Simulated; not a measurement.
Geometry relaxation of C$_{2}$H$_{8}$N$_{2}$O$_{2}$W

The run: geometry relaxation of C$_{2}$H$_{8}$N$_{2}$O$_{2}$W (W(NH)2(OMe)2). Method and program: RKS PBE-D4/def2-SVP.

The geometry: GFN2-xTB start. Figures and captions count atoms from 1; the log counts them from 0 in places.

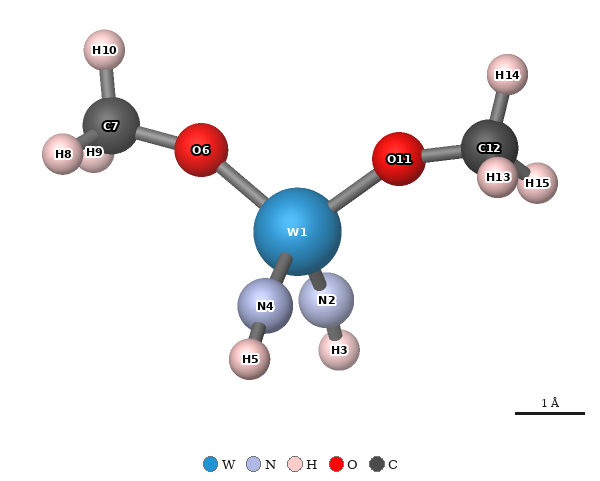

**Figure 1.** The starting structure (ball-and-stick view, seen at a tilt; atoms are numbered from 1 in the order of the input). Sticks mark near contacts.

The input:
```yaml
crystal:
  periodic: [false, false, false]
  atoms:
    - {symbol: W, position_ang: [0.370230, 0.207580, 0.334060]}
    - {symbol: N, position_ang: [0.145800, 0.789970, 2.015000]}
    - {symbol: H, position_ang: [0.216430, 1.164300, 2.963310]}
    - {symbol: N, position_ang: [2.099650, 0.349450, -0.119490]}
    - {symbol: H, position_ang: [3.107070, 0.512090, -0.172910]}
    - {symbol: O, position_ang: [-0.701210, 1.189520, -0.854820]}
    - {symbol: C, position_ang: [-1.106400, 2.325850, -1.554310]}
    - {symbol: H, position_ang: [-0.266660, 2.730750, -2.141760]}
    - {symbol: H, position_ang: [-1.458880, 3.098060, -0.851610]}
    - {symbol: H, position_ang: [-1.927150, 2.072580, -2.240590]}
    - {symbol: O, position_ang: [-0.180660, -1.588300, 0.197440]}
    - {symbol: C, position_ang: [-0.091970, -2.938310, 0.537550]}
    - {symbol: H, position_ang: [0.885470, -3.343730, 0.230010]}
    - {symbol: H, position_ang: [-0.884870, -3.507790, 0.031460]}
    - {symbol: H, position_ang: [-0.206860, -3.062020, 1.626650]}
basis:
  gaussian: {orbitals: def2-SVP}
hamiltonian: {xc: pbe, dispersion: d4}
scf: {lower_state_search: "off"}
output: {orbitals: {seedname: orbitals}}
relax: {f_tol: 0.02, max_steps: 100}
```

Hardware: 4 threads of Arm Neoverse V2, 23 GiB of memory available, shared host.

Run as:
```bash
dft run in.yaml --threads 4 --pin off --events-out ev --progress --plain --max-ram 8704MiB
```

Output:
```
Functional definition: PBE
  name "PBE"
  cite "Perdew, Burke & Ernzerhof, Phys. Rev. Lett. 77, 3865 (1996) doi:10.1103/PhysRevLett.77.3865"
  parent pbe
  parameter kappa = 0.804
  parameter beta = 0.06672455060314922
  exchange = pbe_x(kappa = kappa, mu = beta*pi^2/3)
  correlation = pbe_c(beta = beta)
these checks for a lower state are left out or cut short: stability, starts, cluster_reference, orbital_swaps, neighbouring_geometries, increment
1717 factors; their error is unknown
mean field evaluation 1: about -11059.2499 eV, gradient 1.2e2 eV
mean field evaluation 2: about -10820.6531 eV, gradient 2.9e2 eV
mean field evaluation 4: about -11087.7790 eV, gradient 4.0e1 eV
mean field evaluation 8: about -11090.7580 eV, gradient 6.1e-1 eV
mean field evaluation 16: about -11090.6837 eV, gradient 7.8e-3 eV
mean field -11090.68373987 eV, -407.5751099047 hartree, gradient 1.6e-6 eV, S^2 0.000000; 0 other end points of the search recorded, 0 dependent functions left out
the calculation of the forces begins
reference -11090.68380974 eV, -407.5751124726 hartree; 32, 32 occupied and 124, 124 virtual orbitals, 1717 factors
relax step   1: F+E_penalty+E_count = -11091.02594014 eV  Δ(F+E_penalty+E_count) = +0.000e0 eV  max|allowed force component| = 1.242e0 eV/Å  Δτ_max = 0.0000 Å  (23 SCF iters, accepted)
these checks for a lower state are left out or cut short: stability, starts, cluster_reference, orbital_swaps, neighbouring_geometries, increment
1717 factors; their error is unknown
mean field evaluation 32: about -11090.7499 eV, gradient 1.1e-6 eV
mean field -11090.74987340 eV, -407.5775402673 hartree, gradient 1.2e-6 eV, S^2 0.000000; 0 other end points of the search recorded, 0 dependent functions left out
the calculation of the forces begins
reference -11090.74994234 eV, -407.5775428007 hartree; 32, 32 occupied and 124, 124 virtual orbitals, 1717 factors
relax step   2: F+E_penalty+E_count = -11091.09407867 eV  Δ(F+E_penalty+E_count) = -6.814e-2 eV  max|allowed force component| = 2.014e-1 eV/Å  Δτ_max = 0.0675 Å  (23 SCF iters, accepted)
these checks for a lower state are left out or cut short: stability, starts, cluster_reference, orbital_swaps, neighbouring_geometries, increment
1717 factors; their error is unknown
mean field -11090.77981995 eV, -407.5786407827 hartree, gradient 2.5e-6 eV, S^2 0.000000; 0 other end points of the search recorded, 0 dependent functions left out
the calculation of the forces begins
reference -11090.77988848 eV, -407.5786433010 hartree; 32, 32 occupied and 124, 124 virtual orbitals, 1717 factors
relax step   3: F+E_penalty+E_count = -11091.12504672 eV  Δ(F+E_penalty+E_count) = -3.097e-2 eV  max|allowed force component| = 3.966e-1 eV/Å  Δτ_max = 0.1060 Å  (22 SCF iters, accepted)
these checks for a lower state are left out or cut short: stability, starts, cluster_reference, orbital_swaps, neighbouring_geometries, increment
1717 factors; their error is unknown
mean field -11090.80023561 eV, -407.5793910444 hartree, gradient 1.4e-6 eV, S^2 0.000000; 0 other end points of the search recorded, 0 dependent functions left out
the calculation of the forces begins
reference -11090.80030405 eV, -407.5793935596 hartree; 32, 32 occupied and 124, 124 virtual orbitals, 1717 factors
relax step   4: F+E_penalty+E_count = -11091.14740901 eV  Δ(F+E_penalty+E_count) = -2.236e-2 eV  max|allowed force component| = 4.162e-1 eV/Å  Δτ_max = 0.1209 Å  (22 SCF iters, accepted)
these checks for a lower state are left out or cut short: stability, starts, cluster_reference, orbital_swaps, neighbouring_geometries, increment
1717 factors; their error is unknown
mean field -11090.81440210 eV, -407.5799116533 hartree, gradient 2.7e-6 eV, S^2 0.000000; 0 other end points of the search recorded, 0 dependent functions left out
the calculation of the forces begins
reference -11090.81447049 eV, -407.5799141666 hartree; 32, 32 occupied and 124, 124 virtual orbitals, 1717 factors
relax step   5: F+E_penalty+E_count = -11091.16747117 eV  Δ(F+E_penalty+E_count) = -2.006e-2 eV  max|allowed force component| = 2.324e-1 eV/Å  Δτ_max = 0.1708 Å  (28 SCF iters, accepted)
these checks for a lower state are left out or cut short: stability, starts, cluster_reference, orbital_swaps, neighbouring_geometries, increment
1717 factors; their error is unknown
mean field -11090.81570731 eV, -407.5799596189 hartree, gradient 1.7e-6 eV, S^2 0.000000; 0 other end points of the search recorded, 0 dependent functions left out
the calculation of the forces begins
reference -11090.81577573 eV, -407.5799621331 hartree; 32, 32 occupied and 124, 124 virtual orbitals, 1717 factors
relax step   6: F+E_penalty+E_count = -11091.16874436 eV  Δ(F+E_penalty+E_count) = -1.273e-3 eV  max|allowed force component| = 1.276e-1 eV/Å  Δτ_max = 0.0350 Å  (23 SCF iters, accepted)
these checks for a lower state are left out or cut short: stability, starts, cluster_reference, orbital_swaps, neighbouring_geometries, increment
1717 factors; their error is unknown
mean field evaluation 64: about -11090.8980 eV, gradient 1.3e-2 eV
mean field -11090.81724511 eV, -407.5800161320 hartree, gradient 2.3e-6 eV, S^2 0.000000; 0 other end points of the search recorded, 0 dependent functions left out
the calculation of the forces begins
reference -11090.81731357 eV, -407.5800186479 hartree; 32, 32 occupied and 124, 124 virtual orbitals, 1717 factors
relax step   7: F+E_penalty+E_count = -11091.16957926 eV  Δ(F+E_penalty+E_count) = -8.349e-4 eV  max|allowed force component| = 1.582e-2 eV/Å  Δτ_max = 0.0170 Å  (23 SCF iters, accepted)
```

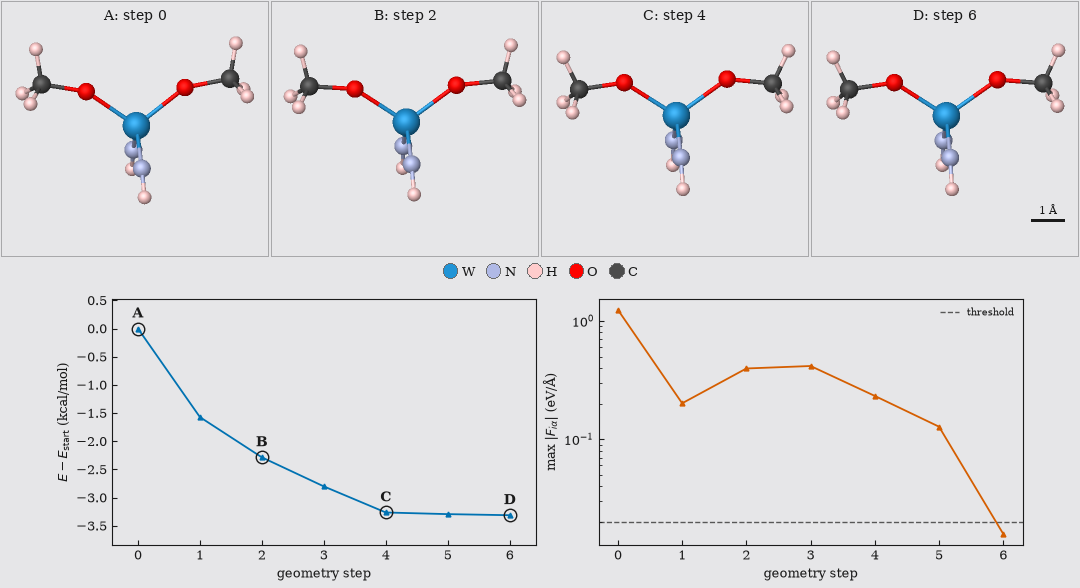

**Figure 2.** Frames of the relaxation (ball-and-stick view, seen at a tilt) above the curves, on which the letters mark them (the first geometry is step 0 here and step 1 in the log).

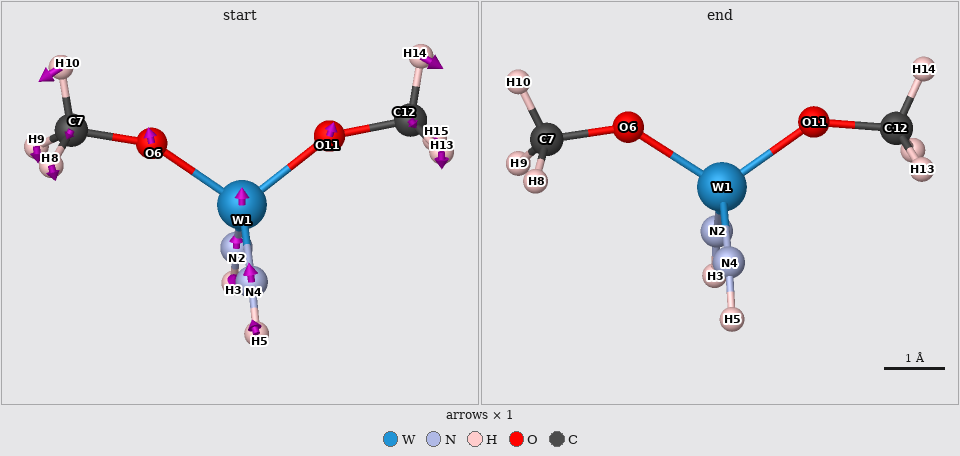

**Figure 3.** Before (left) and after (right) the relaxation, at one scale (ball-and-stick view, seen at a tilt). The pink arrows give the displacements, at true length. H10 moves most after the best rigid fit: 0.46 Å. By element the largest moves are H 0.46 Å, N 0.34 Å, W 0.31 Å, O 0.28 Å, C 0.18 Å. Among the contacts that change: W1–N2 1.793 → 1.771 Å, W1–O11 1.883 → 1.904 Å, C12–H13 1.102 → 1.114 Å, O6–C7 1.395 → 1.405 Å. Among the angles that change: W1–O6–C7 155.4° → 139.4°, W1–O11–C12 152.4° → 139.5°, W1–N4–H5 167.5° → 156.3°. The energy falls by 3.31 kcal/mol in 6 geometry steps. Largest force component: 1.2 eV/Å at the start, 0.016 eV/Å at the end. (Atoms are counted from 1 in the order of the input.)

```
Total energy: -11091.16964772 eV, -407.5929666887 hartree
Atom 0 at     0.145325     0.091744     0.161134 Å, force    -0.006076    -0.002743    -0.013273 eV/Å
Atom 1 at    -0.044736     0.671746     1.823944 Å, force    -0.000646    -0.000588    -0.004252 eV/Å
Atom 2 at     0.225704     1.074779     2.723271 Å, force    -0.000362    -0.000184     0.003522 eV/Å
Atom 3 at     1.842100     0.269098    -0.318037 Å, force    -0.015816    -0.005320    -0.002287 eV/Å
Atom 4 at     2.827688     0.513205    -0.198865 Å, force     0.007037     0.001349     0.003058 eV/Å
Atom 5 at    -0.934141     1.142012    -1.002874 Å, force     0.006895    -0.004382     0.010088 eV/Å
Atom 6 at    -1.008257     2.456702    -1.492743 Å, force     0.008325    -0.013392     0.007599 eV/Å
Atom 7 at    -0.051370     2.765557    -1.971734 Å, force    -0.003509    -0.000237    -0.000040 eV/Å
Atom 8 at    -1.243357     3.177729    -0.677321 Å, force    -0.000434     0.000026    -0.001298 eV/Å
Atom 9 at    -1.816006     2.516189    -2.253756 Å, force    -0.000772    -0.003100     0.000472 eV/Å
Atom 10 at    -0.339049    -1.747554     0.084220 Å, force     0.007206     0.011819     0.000471 eV/Å
Atom 11 at     0.027667    -2.973563     0.663839 Å, force     0.001475     0.015508    -0.001182 eV/Å
Atom 12 at     1.086795    -3.228646     0.432724 Å, force    -0.001249    -0.001981     0.002058 eV/Å
Atom 13 at    -0.621779    -3.777901     0.255827 Å, force    -0.002371     0.004482    -0.002620 eV/Å
Atom 14 at    -0.096592    -2.951097     1.770361 Å, force     0.000296    -0.001258    -0.002315 eV/Å
Dipole moment:     0.216607     0.100295     0.146798 e Å
Checks for a lower state left out: stability, starts, cluster_reference, orbital_swaps, neighbouring_geometries, increment
```

Trajectory as extended XYZ (Å, eV, eV/Å), 7 frames, from step=1 to step=7:
```
15
Properties=species:S:1:pos:R:3:forces:R:3 step=1 energy=-11091.02594
W     0.3702    0.2076    0.3341    1.2423   0.4453   1.0063
N     0.1458    0.7900    2.0150   -0.2530  -0.3557  -0.8715
H     0.2164    1.1643    2.9633    0.1880  -0.0021  -0.0986
N     2.0997    0.3494   -0.1195   -0.9758  -0.2026  -0.1193
H     3.1071    0.5121   -0.1729   -0.0645   0.0612   0.1947
O    -0.7012    1.1895   -0.8548   -0.2274  -0.1350  -0.1385
C    -1.1064    2.3258   -1.5543    0.3043  -0.0968   0.3053
H    -0.2667    2.7308   -2.1418    0.2224   0.2097  -0.2269
H    -1.4589    3.0981   -0.8516   -0.1346   0.3143   0.1545
H    -1.9271    2.0726   -2.2406   -0.2874  -0.1309  -0.2263
O    -0.1807   -1.5883    0.1974   -0.2096   0.0586  -0.1862
C    -0.0920   -2.9383    0.5375    0.2101   0.3726   0.1157
H     0.8855   -3.3437    0.2300    0.3038  -0.2267  -0.0583
H    -0.8849   -3.5078    0.0315   -0.2916  -0.1539  -0.1947
H    -0.2069   -3.0620    1.6266   -0.0270  -0.1578   0.3438
15
Properties=species:S:1:pos:R:3:forces:R:3 step=2 energy=-11091.09408
W     0.3455    0.1921    0.3122    0.0874   0.1242   0.0370
N     0.1047    0.7747    1.9670   -0.1496  -0.0619   0.1476
H     0.2105    1.1193    2.9230    0.1405   0.0443  -0.0823
N     2.0469    0.3326   -0.1581    0.0752  -0.0775  -0.1658
H     3.0526    0.5076   -0.1872   -0.0180   0.0556   0.1483
O    -0.7193    1.1990   -0.8732   -0.2014  -0.0183  -0.1586
C    -1.0880    2.3672   -1.5476    0.1412  -0.0982   0.1528
H    -0.2363    2.7754   -2.1304    0.0746   0.0698  -0.0614
H    -1.4381    3.1421   -0.8346   -0.0322   0.1021   0.0531
H    -1.9150    2.1383   -2.2493   -0.0750  -0.0170  -0.0647
O    -0.1906   -1.6130    0.1950   -0.1325  -0.1477  -0.0779
C    -0.0641   -2.9544    0.5718    0.0627   0.1847   0.0118
H     0.9266   -3.3581    0.2758    0.0977  -0.0611  -0.0061
H    -0.8501   -3.5508    0.0669   -0.0690  -0.0575  -0.0429
H    -0.1852   -3.0719    1.6687   -0.0016  -0.0415   0.1090
15
Properties=species:S:1:pos:R:3:forces:R:3 step=3 energy=-11091.12505
W     0.2909    0.1656    0.2658   -0.0315  -0.0464  -0.0162
N     0.0793    0.7446    1.9198   -0.1921   0.0886   0.3966
H     0.2502    1.1127    2.8597    0.0811  -0.0136  -0.1408
N     1.9924    0.3079   -0.1815    0.3345  -0.0191  -0.2573
H     2.9962    0.5022   -0.1516   -0.0788   0.0238   0.1025
O    -0.7692    1.1980   -0.9137   -0.1462   0.1015  -0.1568
C    -1.0771    2.4128   -1.5430   -0.0002  -0.0606   0.0062
H    -0.2011    2.8176   -2.1037   -0.0464  -0.0459   0.0527
H    -1.4105    3.1810   -0.8055    0.0312  -0.0662  -0.0301
H    -1.9079    2.2422   -2.2688    0.1063   0.0466   0.0866
O    -0.2235   -1.6544    0.1726   -0.0732  -0.1991  -0.0239
C    -0.0366   -2.9768    0.6029   -0.0238   0.0386  -0.0379
H     0.9765   -3.3575    0.3289   -0.0683   0.0599   0.0163
H    -0.7984   -3.6267    0.1103    0.1004   0.0598   0.0695
H    -0.1613   -3.0691    1.7078    0.0069   0.0321  -0.0671
15
Properties=species:S:1:pos:R:3:forces:R:3 step=4 energy=-11091.14741
W     0.2379    0.1306    0.2241   -0.2352   0.0208  -0.2159
N     0.0236    0.7175    1.8764    0.0111   0.1314   0.4162
H     0.2539    1.1133    2.7948   -0.0121  -0.0665  -0.1827
N     1.9353    0.2848   -0.2406    0.3775   0.0277  -0.0633
H     2.9326    0.5079   -0.1601   -0.1362  -0.0165   0.0238
O    -0.8263    1.1741   -0.9544   -0.0847   0.1811  -0.1301
C    -1.0532    2.4417   -1.5245   -0.0444  -0.0742  -0.0331
H    -0.1424    2.8292   -2.0465   -0.1167  -0.1028   0.0812
H    -1.3564    3.1908   -0.7510    0.0356  -0.1395  -0.0804
H    -1.8808    2.3597   -2.2767    0.2266   0.0230   0.2067
O    -0.2730   -1.6960    0.1372    0.0141  -0.2622   0.0547
C    -0.0112   -2.9880    0.6316   -0.0483  -0.0227  -0.0636
H     1.0276   -3.3226    0.3819   -0.1639   0.0907   0.0122
H    -0.7327   -3.7076    0.1658    0.1824   0.1734   0.1225
H    -0.1350   -3.0354    1.7420   -0.0057   0.0363  -0.1481
15
Properties=species:S:1:pos:R:3:forces:R:3 step=5 energy=-11091.16747
W     0.1402    0.0875    0.1572    0.0771   0.1195   0.0849
N    -0.0504    0.6631    1.8238    0.0142  -0.0055  -0.0309
H     0.2317    1.0599    2.7240   -0.0208  -0.0221  -0.0487
N     1.8425    0.2475   -0.3108    0.0337   0.0082   0.0022
H     2.8322    0.4837   -0.1900   -0.0903  -0.0223  -0.0070
O    -0.9289    1.1424   -1.0098    0.0267  -0.0584   0.0404
C    -1.0080    2.4554   -1.4910   -0.0781   0.1464  -0.1064
H    -0.0545    2.7781   -1.9705   -0.0152  -0.0291   0.0376
H    -1.2561    3.1755   -0.6766    0.0259  -0.0387  -0.0128
H    -1.8144    2.5122   -2.2564    0.0302   0.0021   0.0295
O    -0.3597   -1.7444    0.0748    0.0004   0.0335  -0.0113
C     0.0310   -2.9548    0.6625   -0.0218  -0.2324   0.0294
H     1.0920   -3.2022    0.4246   -0.0362   0.0273   0.0096
H    -0.6121   -3.7740    0.2668    0.0453   0.0479   0.0261
H    -0.0855   -2.9298    1.7713    0.0088   0.0237  -0.0427
15
Properties=species:S:1:pos:R:3:forces:R:3 step=6 energy=-11091.16874
W     0.1397    0.0890    0.1592    0.0396   0.0641   0.0651
N    -0.0511    0.6761    1.8211    0.0101  -0.0044  -0.0260
H     0.2275    1.0847    2.7163   -0.0133  -0.0159  -0.0235
N     1.8369    0.2661   -0.3187    0.0169   0.0052  -0.0051
H     2.8230    0.5148   -0.2032   -0.0404  -0.0148  -0.0012
O    -0.9400    1.1329   -1.0085    0.0195  -0.0398   0.0290
C    -1.0030    2.4497   -1.4864   -0.0508   0.0915  -0.0618
H    -0.0426    2.7604   -1.9581   -0.0052  -0.0087   0.0178
H    -1.2446    3.1673   -0.6686    0.0156  -0.0183  -0.0122
H    -1.8046    2.5181   -2.2542    0.0097   0.0045   0.0108
O    -0.3477   -1.7469    0.0846   -0.0021   0.0184  -0.0098
C     0.0289   -2.9675    0.6626   -0.0047  -0.1276   0.0230
H     1.0881   -3.2209    0.4252   -0.0261   0.0145   0.0088
H    -0.6205   -3.7754    0.2580    0.0243   0.0198   0.0149
H    -0.0900   -2.9484    1.7708    0.0069   0.0115  -0.0299
15
Properties=species:S:1:pos:R:3:forces:R:3 step=7 energy=-11091.16958
W     0.1453    0.0917    0.1611   -0.0061  -0.0027  -0.0133
N    -0.0447    0.6717    1.8239   -0.0006  -0.0006  -0.0043
H     0.2257    1.0748    2.7233   -0.0004  -0.0002   0.0035
N     1.8421    0.2691   -0.3180   -0.0158  -0.0053  -0.0023
H     2.8277    0.5132   -0.1989    0.0070   0.0013   0.0031
O    -0.9341    1.1420   -1.0029    0.0069  -0.0044   0.0101
C    -1.0083    2.4567   -1.4927    0.0083  -0.0134   0.0076
H    -0.0514    2.7656   -1.9717   -0.0035  -0.0002   0.0000
H    -1.2434    3.1777   -0.6773   -0.0004   0.0000  -0.0013
H    -1.8160    2.5162   -2.2538   -0.0008  -0.0031   0.0005
O    -0.3390   -1.7476    0.0842    0.0072   0.0118   0.0005
C     0.0277   -2.9736    0.6638    0.0015   0.0155  -0.0012
H     1.0868   -3.2286    0.4327   -0.0012  -0.0020   0.0021
H    -0.6218   -3.7779    0.2558   -0.0024   0.0045  -0.0026
H    -0.0966   -2.9511    1.7704    0.0003  -0.0013  -0.0023
```

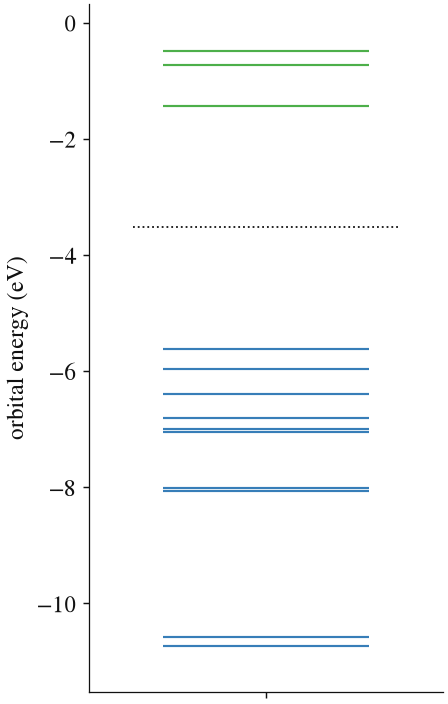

**Figure 4.** Orbital energies near the frontier; the dotted line parts filled from empty levels, and levels within 0.02 eV of each other stand side by side. Highest filled −5.63 eV, lowest empty −1.43 eV, 4.20 eV apart.

Summary:

```csv
quantity,value
outcome,converged
total energy,−11091.1696 eV
mean-field energy,−11090.8173 eV
dispersion energy,−0.3523 eV
HOMO,−5.63 eV
LUMO,−1.43 eV
largest force (length of the vector) at the end,0.018 eV/Å
dipole moment,1.35 D
wall time,12 s (CPU time 42 s)
peak memory,0.21 GiB
```
